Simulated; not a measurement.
# Where Zn_Al puts its levels in the gap of Al2O3 (R-3c), part 2 of 2

Aim: at which Fermi levels does Zn_Al in Al2O3 (R-3c) change its charge? The model is a cell of 80 host atoms with 1 Al taken out and 1 Zn put in.

Place-levels on PBEsol runs: charge-transition levels and formation energies with image-charge correction and potential alignment at the atomic sites; PAW set soft_1.

So far. Step 3 (Levels against the band edges, PBEsol): The host's formation energy from the elements is -3.093 eV per atom; it sets how far the chemical potentials can move.

## 3. Levels against the band edges, PBEsol (continued)

Limit set by the element alone; other compounds of these elements are not counted. Chemical potentials from the elements' reference states: Al 0.00 eV, O -5.15 eV, Zn 0.00 eV. Formation energy by charge state (Al-rich; gap 6.04 eV):

```csv
charge,at valence top (eV),at conduction bottom (eV),correction included (eV)
+1,6.11,12.14,0.24
0,6.18,6.18,0.00
−1,6.91,0.87,0.18
```

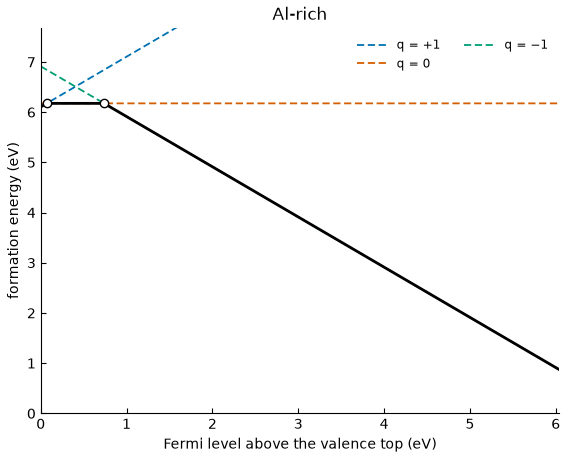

Formation energy against Fermi level; the thick line follows the lowest charge state and circles mark the transition levels.

Limit set by the element alone; other compounds of these elements are not counted. Chemical potentials from the elements' reference states: O 0.00 eV, Al -7.73 eV, Zn 0.00 eV. Formation energies (O-rich), with the Fermi level at the valence top and at the conduction bottom (gap 6.04 eV):

```csv
charge,at valence top (eV),at conduction bottom (eV),correction included (eV)
+1,-1.63,4.41,0.24
0,-1.56,-1.56,0.00
−1,-0.82,-6.86,0.18
```

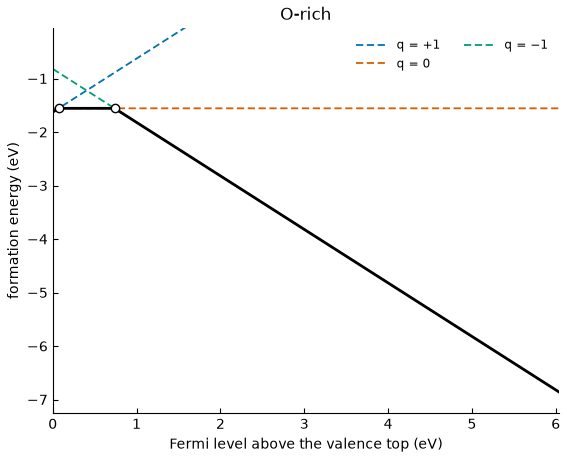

Formation energy against Fermi level; the thick line follows the lowest charge state and circles mark the transition levels.

The charge transition levels (eV, zero at the valence-band top of the host):

```csv
,conduction bottom,valence top
Zn_Al,6.04,0.00
```

```csv
,level,energy (eV)
Zn_Al,(+1/0),0.07
Zn_Al,(0/−1),0.74
```

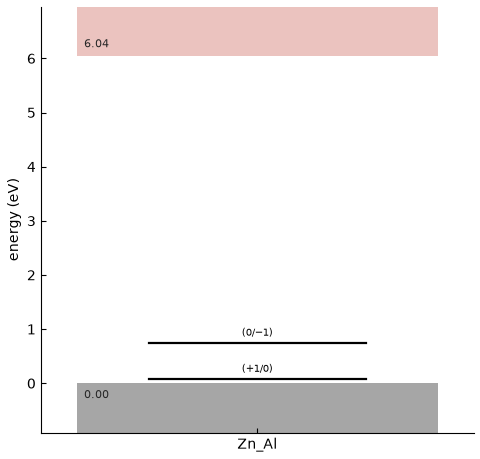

Charge transition levels. Shaded: valence and conduction bands.

## 4. The same at the relaxations' own k-points

The relaxations' own energies give the levels at their sampling, for comparison.

File levels.relax_mesh.yaml:

```yaml
host:
  run: host.relax.run
states: [qm1.relax.run, q0_M1.relax.run, qp1.relax.run, qp1_M2.relax.run]
chemical_potentials:
  Al:
    energy: -524.554572
    dataset: <sha256 of the dataset>
  Zn:
    energy: -3280.905506
    dataset: "<sha256 of the dataset>"
```

Run with:

```
dft place-levels levels.relax_mesh.yaml -- --threads 4 --pin off --max-ram 7536MiB
```

Output:

```text
(+1/0) 0.082 eV above the valence edge, 5.954 eV under the conduction edge
(0/-1) 0.754 eV above the valence edge, 5.282 eV under the conduction edge
formation energy of charge +1: +6.075 eV with the Fermi level at the valence edge
formation energy of charge 0: +6.157 eV with the Fermi level at the valence edge
formation energy of charge -1: +6.911 eV with the Fermi level at the valence edge
  edges by pbesol, gap 6.036 eV; the host is sampled to repeats of 9.55 Å
[... the lines on each state left out ...]
```

The job ended after 0.11 s (4 threads of Arm Neoverse V2, shared host).

Levels between neighbouring charges, in eV above the valence top:

```csv
,gap (eV),(+1/0),(0/−1)
"one point at (¼, ¼, ¼)",6.04,0.08,0.75
a 2×2×2 shifted mesh,6.04,0.07,0.74
```

Going from one point at (¼, ¼, ¼) to a 2×2×2 shifted mesh moves the levels that carry no band-filling term by up to 0.02 eV and formation energies against the elements by up to 0.03 eV.

## 5. Results

| Property | Result |
| --- | --- |
| gap of the host | 6.04 eV (PBEsol) |
| level (plus 1/0) | 0.07 eV above the valence top |
| level (0/minus 1) | 0.74 eV above the valence top |
| lowest of the charges placed, just above the valence top (0.02 eV) | +1 |
| lowest of the charges placed, just below the conduction bottom (0.02 eV) | −1 |
| lowest formation energy at mid-gap of the charges run, Al-rich | 3.89 eV |
| lowest formation energy at mid-gap of the charges run, O-rich | -3.84 eV |

Of the charges placed (−1, 0 and +1), the lowest changes at 0.07 eV (+1/0) and 0.74 eV (0/−1) above the valence top, in a gap of 6.04 eV. (+1/0) lies nearer to a band edge than the share of the finite-size correction in it (0.24 eV), and that correction holds for a localised charge alone. (+1/0) lies 0.07 eV from a band edge, less than the doubt on such levels. Charges above +1 and below −1 were not placed, so these runs say nothing of levels that involve them. States placed: +1 at 2 μB and 0 μB; 0 at 1 μB; −1 at 0 μB. Other spin states or structures, where not listed, weren't placed. Zn is taken at its element; compounds, which aren't counted here, bound the chemical potentials and would shift these formation energies. The lowest formation energy (O-rich) is negative across the gap, so the defect would form by itself: these chemical potentials lie beyond what competing compounds allow, or the host is unstable against it. Going from one point at (¼, ¼, ¼) to a 2×2×2 shifted mesh moves the levels that carry no band-filling term by up to 0.02 eV and formation energies against the elements by up to 0.03 eV. Keep in mind: PBEsol makes the gap too small and tends to spread out bound carriers; where a gas molecule sets a chemical potential or the host's formation energy, its binding is uncorrected.

Calculation against experiment:

```
                                                                                                 quantity  measured           PBEsol
band gap (least gap of the host; the measured gap is an optical one, which needn't be the least gap) (eV)       8.7  6.04 (-2.66 eV)
```

Measured values from pmc:5906618 (2018).

**Verdict.** The band gap is off by -2.66 eV: a clear miss. Local and semilocal functionals usually give gaps below the measured ones. An optical gap can lie under the band gap by the exciton's binding. Zero-point and thermal motion shift the measured gap.

[Logs are printed without paths, hosts, clocks, repeated set-up lines and the standing remarks that a program may print on its own settings, such as how far it seeks lower states.]

[Hosts, paths, dates, database ids (printed as entryN), source tags and the programs' standing remarks are cut or masked in the printed files.]

[Where a table of states has a column of steps, it counts the stored structures, which are thinned; the runs took as many ionic steps or more.]

[A defect's name tells the site on which it was built; relaxed atoms can leave that site.]

[For some hosts the program warned that the k-mesh of the response run may be too coarse for force constants and the static dielectric constant; such warnings are not shown here.]
